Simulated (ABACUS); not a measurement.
**Run report: Ni, single-point calculation at one volume of an equation of state (part 1 of 2)**

Ni (Fm-3m, 1 atom in the cell), computed with Kohn-Sham DFT of a periodic cell, SOGGA, PseudoDojo NC SR 0.4.1 PBEsol standard, spin-polarised (ABACUS 3.10.1).

The structure derives from a Materials Project entry. It belongs to a series of runs on one base structure; here: volume scaled by 0.94.

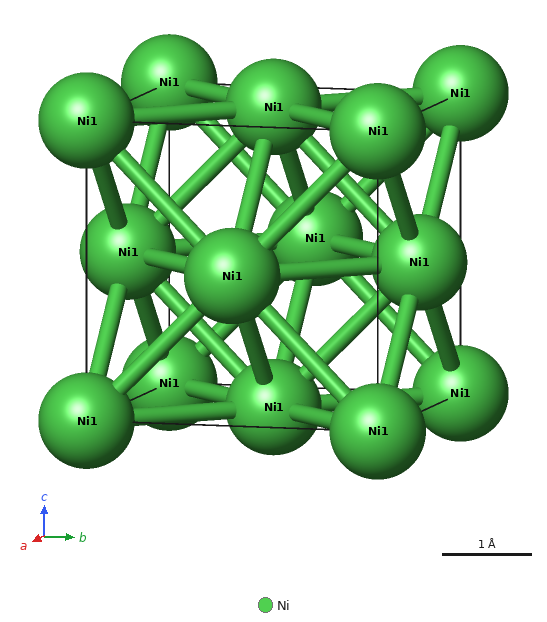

Figure 1. The structure as given in the input (ball-and-stick view of the cell 4 times as large as that of the calculation, set on its symmetry axes, seen slightly off an axis; atoms are numbered from 1 in the order of the input). Near neighbours in the crystal (not all of them lie inside the picture): Ni has 12 Ni at 2.41 Å.

### The input
```python
"""ABACUS run from a structure file: ASE reads it, the script writes STRU, KPT and INPUT."""
import re
import subprocess
import spglib
from ase import Atoms
from ase.io import read
from ase.units import Bohr

atoms = read("Ni.cif")
cell, frac, numbers = spglib.standardize_cell((atoms.cell[:], atoms.get_scaled_positions(), atoms.numbers), to_primitive=True, symprec=1e-4)
atoms = Atoms(numbers=numbers, cell=cell, scaled_positions=frac, pbc=True)  # the primitive cell
atoms = atoms[(-atoms.numbers).argsort(kind="stable")]  # ABACUS lists atoms element by element
pseudo = {'Ni': 'Ni.upf'}
orbital = {}
magmoms = [1.0]
kmesh = [10, 10, 10]
params = {
    'suffix': 'Ni',
    'calculation': 'scf',
    'basis_type': 'pw',
    'pseudo_dir': './',
    'symmetry': 1,
    'dft_functional': 'GGA_X_SOGGA+GGA_C_PBE',
    'ecutwfc': 98,
    'pseudo_rcut': 10,
    'nspin': 2,
    'nbands': 14,
    'ks_solver': 'dav',
    'smearing_method': 'fd',
    'smearing_sigma': 0.00367493,
    'scf_thr': 1e-08,
    'scf_nmax': 100,
    'mixing_type': 'broyden',
    'mixing_beta': 0.4,
    'cal_force': 1,
    'cal_stress': 1,
    'kpar': 4,
}

symbols = atoms.get_chemical_symbols()
elements = list(dict.fromkeys(symbols))
lines = ["ATOMIC_SPECIES"] + [f"{e} {atoms.get_masses()[symbols.index(e)]:.4f} {pseudo[e]}" for e in elements]
if orbital:
    lines += ["", "NUMERICAL_ORBITAL"] + [orbital[e] for e in elements]
lines += ["", "LATTICE_CONSTANT", f"{1 / Bohr:.10f}", "", "LATTICE_VECTORS"]
lines += [" ".join(f"{x:.10f}" for x in v) for v in atoms.cell]
lines += ["", "ATOMIC_POSITIONS", "Direct"]
for e in elements:
    lines += ["", e, "0.0", str(symbols.count(e))]
    for i, p in enumerate(atoms.get_scaled_positions(wrap=False)):
        if symbols[i] == e:
            mag = "" if magmoms is None else " mag " + " ".join(str(x) for x in (magmoms[i] if isinstance(magmoms[i], list) else [magmoms[i]]))
            lines.append(" ".join(f"{x:.10f}" for x in p) + " 1 1 1" + mag)
open("STRU", "w").write("\n".join(lines) + "\n")
open("KPT", "w").write("K_POINTS\n0\nGamma\n%d %d %d 0 0 0\n" % tuple(kmesh))
open("INPUT", "w").write("INPUT_PARAMETERS\n" + "".join(f"{k:<20s}{v}\n" for k, v in params.items()))

done = subprocess.run(['mpirun', '-np', '4', 'abacus'])
if done.returncode:
    raise SystemExit(done.returncode)
log = open("OUT.Ni/running_scf.log").read()
print("final energy (eV):", re.findall(r"FINAL_ETOT_IS (\S+)", log))
```

### File Ni.cif
```
data_Ni
_cell_length_a 3.40420462
_cell_length_b 3.40420462
_cell_length_c 3.40420462
_cell_angle_alpha 90.00000000
_cell_angle_beta 90.00000000
_cell_angle_gamma 90.00000000
_space_group_name_H-M_alt 'Fm-3m'
_space_group_name_Hall '-F 4 2 3'
_space_group_IT_number 225
loop_
_space_group_symop_operation_xyz
'x,y,z'
'-x,-y,-z'
'-y,x,z'
'y,-x,-z'
'-x,-y,z'
'x,y,-z'
'y,-x,z'
'-y,x,-z'
'x,-y,-z'
'-x,y,z'
'-y,-x,-z'
'y,x,z'
'-x,y,-z'
'x,-y,z'
'y,x,-z'
'-y,-x,z'
'z,x,y'
'-z,-x,-y'
'z,-y,x'
'-z,y,-x'
'z,-x,-y'
'-z,x,y'
'z,y,-x'
'-z,-y,x'
'-z,x,-y'
'z,-x,y'
'-z,-y,-x'
'z,y,x'
'-z,-x,y'
'z,x,-y'
'-z,y,x'
'z,-y,-x'
'y,z,x'
'-y,-z,-x'
'x,z,-y'
'-x,-z,y'
'-y,z,-x'
'y,-z,x'
'-x,z,y'
'x,-z,-y'
'-y,-z,x'
'y,z,-x'
'-x,-z,-y'
'x,z,y'
'y,-z,-x'
'-y,z,x'
'x,-z,y'
'-x,z,-y'
'x,y+1/2,z+1/2'
'-x,-y+1/2,-z+1/2'
'-y,x+1/2,z+1/2'
'y,-x+1/2,-z+1/2'
'-x,-y+1/2,z+1/2'
'x,y+1/2,-z+1/2'
'y,-x+1/2,z+1/2'
'-y,x+1/2,-z+1/2'
'x,-y+1/2,-z+1/2'
'-x,y+1/2,z+1/2'
'-y,-x+1/2,-z+1/2'
'y,x+1/2,z+1/2'
'-x,y+1/2,-z+1/2'
'x,-y+1/2,z+1/2'
'y,x+1/2,-z+1/2'
'-y,-x+1/2,z+1/2'
'z,x+1/2,y+1/2'
'-z,-x+1/2,-y+1/2'
'z,-y+1/2,x+1/2'
'-z,y+1/2,-x+1/2'
'z,-x+1/2,-y+1/2'
'-z,x+1/2,y+1/2'
'z,y+1/2,-x+1/2'
'-z,-y+1/2,x+1/2'
'-z,x+1/2,-y+1/2'
'z,-x+1/2,y+1/2'
'-z,-y+1/2,-x+1/2'
'z,y+1/2,x+1/2'
'-z,-x+1/2,y+1/2'
'z,x+1/2,-y+1/2'
'-z,y+1/2,x+1/2'
'z,-y+1/2,-x+1/2'
'y,z+1/2,x+1/2'
'-y,-z+1/2,-x+1/2'
'x,z+1/2,-y+1/2'
'-x,-z+1/2,y+1/2'
'-y,z+1/2,-x+1/2'
'y,-z+1/2,x+1/2'
'-x,z+1/2,y+1/2'
'x,-z+1/2,-y+1/2'
'-y,-z+1/2,x+1/2'
'y,z+1/2,-x+1/2'
'-x,-z+1/2,-y+1/2'
'x,z+1/2,y+1/2'
'y,-z+1/2,-x+1/2'
'-y,z+1/2,x+1/2'
'x,-z+1/2,y+1/2'
'-x,z+1/2,-y+1/2'
'x+1/2,y,z+1/2'
'-x+1/2,-y,-z+1/2'
'-y+1/2,x,z+1/2'
'y+1/2,-x,-z+1/2'
'-x+1/2,-y,z+1/2'
'x+1/2,y,-z+1/2'
'y+1/2,-x,z+1/2'
'-y+1/2,x,-z+1/2'
'x+1/2,-y,-z+1/2'
'-x+1/2,y,z+1/2'
'-y+1/2,-x,-z+1/2'
'y+1/2,x,z+1/2'
'-x+1/2,y,-z+1/2'
'x+1/2,-y,z+1/2'
'y+1/2,x,-z+1/2'
'-y+1/2,-x,z+1/2'
'z+1/2,x,y+1/2'
'-z+1/2,-x,-y+1/2'
'z+1/2,-y,x+1/2'
'-z+1/2,y,-x+1/2'
'z+1/2,-x,-y+1/2'
'-z+1/2,x,y+1/2'
'z+1/2,y,-x+1/2'
'-z+1/2,-y,x+1/2'
'-z+1/2,x,-y+1/2'
'z+1/2,-x,y+1/2'
'-z+1/2,-y,-x+1/2'
'z+1/2,y,x+1/2'
'-z+1/2,-x,y+1/2'
'z+1/2,x,-y+1/2'
'-z+1/2,y,x+1/2'
'z+1/2,-y,-x+1/2'
'y+1/2,z,x+1/2'
'-y+1/2,-z,-x+1/2'
'x+1/2,z,-y+1/2'
'-x+1/2,-z,y+1/2'
'-y+1/2,z,-x+1/2'
'y+1/2,-z,x+1/2'
'-x+1/2,z,y+1/2'
'x+1/2,-z,-y+1/2'
'-y+1/2,-z,x+1/2'
'y+1/2,z,-x+1/2'
'-x+1/2,-z,-y+1/2'
'x+1/2,z,y+1/2'
'y+1/2,-z,-x+1/2'
'-y+1/2,z,x+1/2'
'x+1/2,-z,y+1/2'
'-x+1/2,z,-y+1/2'
'x+1/2,y+1/2,z'
'-x+1/2,-y+1/2,-z'
'-y+1/2,x+1/2,z'
'y+1/2,-x+1/2,-z'
'-x+1/2,-y+1/2,z'
'x+1/2,y+1/2,-z'
'y+1/2,-x+1/2,z'
'-y+1/2,x+1/2,-z'
'x+1/2,-y+1/2,-z'
'-x+1/2,y+1/2,z'
'-y+1/2,-x+1/2,-z'
'y+1/2,x+1/2,z'
'-x+1/2,y+1/2,-z'
'x+1/2,-y+1/2,z'
'y+1/2,x+1/2,-z'
'-y+1/2,-x+1/2,z'
'z+1/2,x+1/2,y'
'-z+1/2,-x+1/2,-y'
'z+1/2,-y+1/2,x'
'-z+1/2,y+1/2,-x'
'z+1/2,-x+1/2,-y'
'-z+1/2,x+1/2,y'
'z+1/2,y+1/2,-x'
'-z+1/2,-y+1/2,x'
'-z+1/2,x+1/2,-y'
'z+1/2,-x+1/2,y'
'-z+1/2,-y+1/2,-x'
'z+1/2,y+1/2,x'
'-z+1/2,-x+1/2,y'
'z+1/2,x+1/2,-y'
'-z+1/2,y+1/2,x'
'z+1/2,-y+1/2,-x'
'y+1/2,z+1/2,x'
'-y+1/2,-z+1/2,-x'
'x+1/2,z+1/2,-y'
'-x+1/2,-z+1/2,y'
'-y+1/2,z+1/2,-x'
'y+1/2,-z+1/2,x'
'-x+1/2,z+1/2,y'
'x+1/2,-z+1/2,-y'
'-y+1/2,-z+1/2,x'
'y+1/2,z+1/2,-x'
'-x+1/2,-z+1/2,-y'
'x+1/2,z+1/2,y'
'y+1/2,-z+1/2,-x'
'-y+1/2,z+1/2,x'
'x+1/2,-z+1/2,y'
'-x+1/2,z+1/2,-y'
loop_
_atom_site_label
_atom_site_type_symbol
_atom_site_symmetry_multiplicity
_atom_site_Wyckoff_symbol
_atom_site_fract_x
_atom_site_fract_y
_atom_site_fract_z
_atom_site_occupancy
Ni1 Ni 4 a 0.0000000000 0.0000000000 0.0000000000 1
```

### File INPUT
```
INPUT_PARAMETERS
suffix              Ni
calculation         scf
basis_type          pw
pseudo_dir          ./
symmetry            1
dft_functional      GGA_X_SOGGA+GGA_C_PBE
ecutwfc             98
pseudo_rcut         10
nspin               2
nbands              14
ks_solver           dav
smearing_method     fd
smearing_sigma      0.00367493
scf_thr             1e-08
scf_nmax            100
mixing_type         broyden
mixing_beta         0.4
cal_force           1
cal_stress          1
kpar                4
```

### File STRU
```
ATOMIC_SPECIES
Ni 58.6934 Ni.upf

LATTICE_CONSTANT
1.8897261258

LATTICE_VECTORS
0.0000000000 1.7021023100 1.7021023100
1.7021023100 0.0000000000 1.7021023100
1.7021023100 1.7021023100 0.0000000000

ATOMIC_POSITIONS
Direct

Ni
0.0
1
0.0000000000 0.0000000000 -0.0000000000 1 1 1 mag 1.0
```

### File KPT
```
K_POINTS
0
Gamma
10 10 10 0 0 0
```

Launched with:
```bash
OMP_NUM_THREADS=1 python run_abacus.py > log
```

### Output
```
ABACUS v3.10.1

               Atomic-orbital Based Ab-initio Computation at UStc

 ------------------------------------------------------------------------------------

 READING GENERAL INFORMATION
                           global_out_dir = OUT.Ni/
                           global_in_card = INPUT
                               pseudo_dir = ./
                              orbital_dir =
                                    DSIZE = 4
                                    GSIZE = 1

 READING UNITCELL INFORMATION
                                    ntype = 1
                  lattice constant (Bohr) = 1.88973
              lattice constant (Angstrom) = 1

 READING ATOM TYPE 1
                               atom label = Ni
                      L=0, number of zeta = 1
                      L=1, number of zeta = 1
                      L=2, number of zeta = 1
             number of atom for this type = 1
               magnetization of element 1 = 1

                        TOTAL ATOM NUMBER = 1
DIRECT COORDINATES
    atom                   x                   y                   z     mag                  vx                  vy                  vz
taud_Ni1            0.0000000000        0.0000000000        0.0000000000  1.0000        0.0000000000        0.0000000000        0.0000000000

                          Volume (Bohr^3) = 66.5554
                             Volume (A^3) = 9.86249

 Lattice vectors: (Cartesian coordinate: in unit of a_0)
                   +0             +1.7021             +1.7021
              +1.7021                  +0             +1.7021
              +1.7021             +1.7021                  +0
 Reciprocal vectors: (Cartesian coordinate: in unit of 2 pi/a_0)
            -0.293754           +0.293754           +0.293754
            +0.293754           -0.293754           +0.293754
            +0.293754           +0.293754           -0.293754
 The esolver type has been set to : ksdft_pw

                PAO radial cut off (Bohr) = 10

 Read in pseudopotential file is Ni.upf
                     pseudopotential type = NC
          exchange-correlation functional = PBESOL
                 nonlocal core correction = 1
                        valence electrons = 18
                                     lmax = 2
                           number of zeta = 4
                     number of projectors = 6
                           L of projector = 0
                           L of projector = 0
                           L of projector = 1
                           L of projector = 1
                           L of projector = 2
                           L of projector = 2
 XC functional updated to : GGA_X_SOGGA+GGA_C_PBE
          exchange-correlation functional = GGA_X_SOGGA+GGA_C_PBE
     initial pseudo atomic orbital number = 10
 The readin total magnetization is 1

 SETUP THE ELECTRONS NUMBER
            electron number of element Ni = 18
      total electron number of element Ni = 18
            AUTOSET number of electrons:  = 18
                           occupied bands = 9
                                   NBANDS = 14
                                   NLOCAL = 9

%%%%%%%%%%%%%%%%%%%%%%%%%%%%%%%%%%%%%%%%%%%%%%%%%%%%%%%%%%%%%%%%%%%%%%%%%%%%%%%%%%%%%%%%%%%%%%%%%%%%%%%%%%
 Warning: the number of valence electrons in pseudopotential > 10 for Ni: [Ar] 3d8 4s2
 Pseudopotentials with additional electrons can yield (more) accurate outcomes, but may be less efficient.
 If you're confident that your chosen pseudopotential is appropriate, you can safely ignore this warning.
%%%%%%%%%%%%%%%%%%%%%%%%%%%%%%%%%%%%%%%%%%%%%%%%%%%%%%%%%%%%%%%%%%%%%%%%%%%%%%%%%%%%%%%%%%%%%%%%%%%%%%%%%%

 SETUP THE PLANE WAVE BASIS
 energy cutoff for charge/potential (unit:Ry) = 392
            fft grid for charge/potential = [ 30, 30, 30 ]
                        fft grid division = [ 1, 1, 1 ]
        big fft grid for charge/potential = [ 30, 30, 30 ]
                                     nbxx = 27000
                                     nrxx = 27000

 SETUP PLANE WAVES FOR CHARGE/POTENTIAL
                    number of plane waves = 8657
                         number of sticks = 559

 PARALLEL PW FOR CHARGE/POTENTIAL
     PROC   COLUMNS(POT)             PW
        1            559           8657
 --------------- sum -------------------
        1            559           8657
                            number of |g| = 139
                                  max |g| = 35.207
                                  min |g| = 0

----------- Double Check Mixing Parameters Begin ------------
mixing_type: broyden
mixing_beta: 0.4
mixing_gg0: 1
mixing_gg0_min: 0.1
mixing_beta_mag: 1.6
mixing_gg0_mag: 0
mixing_ndim: 8
----------- Double Check Mixing Parameters End ------------

 LATTICE VECTORS: (CARTESIAN COORDINATE: IN UNIT OF A0)
                   +0             +1.7021             +1.7021
              +1.7021                  +0             +1.7021
              +1.7021             +1.7021                  +0
                       right hand lattice = 1
                                   NORM_A = 2.40714
                                   NORM_B = 2.40714
                                   NORM_C = 2.40714
                           ALPHA (DEGREE) = 60
                           BETA  (DEGREE) = 60
                           GAMMA (DEGREE) = 60

 The lattice vectors have been changed (STRU_SIMPLE.cif)

(for optimal symmetric configuration:)
                             BRAVAIS TYPE = 3
                     BRAVAIS LATTICE NAME = 03. Cubic F (face-centered)
                                    ibrav = 3
                                    IBRAV = 3
                                  BRAVAIS = FACE CENTERED CUBIC
                       LATTICE CONSTANT A = 3.4042
Original cell was already a primitive cell.
                        ROTATION MATRICES = 48
              PURE POINT GROUP OPERATIONS = 48
                   SPACE GROUP OPERATIONS = 48
                              POINT GROUP = O_h
               POINT GROUP IN SPACE GROUP = O_h
```
